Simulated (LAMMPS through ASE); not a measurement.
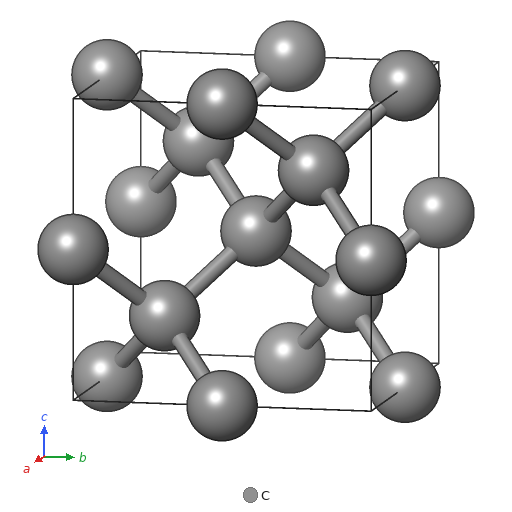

System: C, space group Fd-3m (No. 227). The picture shows the conventional cell.

Structure:
```
CELL_PARAMETERS angstrom
2.52207 0.00000 0.00000
1.26103 2.18417 0.00000
1.26103 0.72806 2.05926
ATOMIC_POSITIONS crystal
C 0.75000 0.75000 0.75000
C 0.50000 0.50000 0.50000
```

Computed with LAMMPS through ASE ASE 3.29.0, LAMMPS 22 Jul 2025 update 4: interatomic potential or force field; energies at scaled volumes of the given cell, shape and fractions fixed unless a setting frees them, counted from the fit's minimum, third-order Birch-Murnaghan fit.

- method: polymorphic many-body
- potentials: FeCH_BOP_I.poly

Predict the energy against volume. The volume takes the values 5.4147, 5.5275, 5.6403, 5.8095, 5.9787, 6.1479, 6.3171 Å³/atom.

A third-order Birch–Murnaghan fit gives V0 = 5.64 Å³/atom, B0 = 486 GPa and B′ = 4.1. The energy is 15 meV/atom at volume 5.4147 Å³/atom and 101 meV/atom at 6.3171 Å³/atom; the lowest computed point is at volume 5.6403 Å³/atom (0 meV/atom).

```
volume (Å³/atom)  energy (meV/atom)
          5.4147                 15
          5.5275                  4
          5.6403                  0
          5.8095                  7
          5.9787                 28
          6.1479                 60
          6.3171                101
```

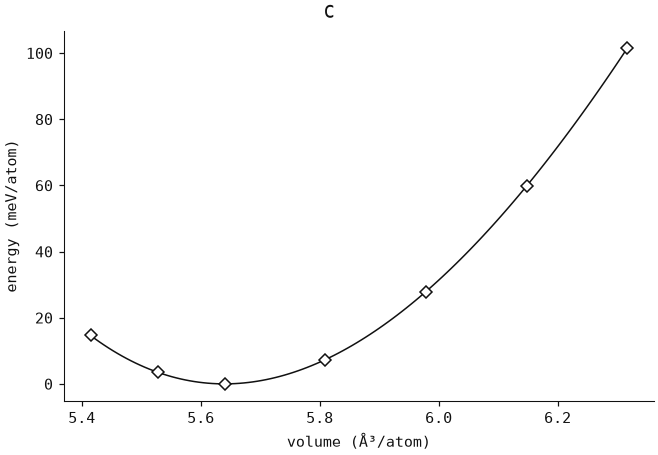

The LAMMPS through ASE run behind this took 1.4 s (wall time) on one thread of Arm Neoverse V1. The host was shared with other jobs, which can slow a run.
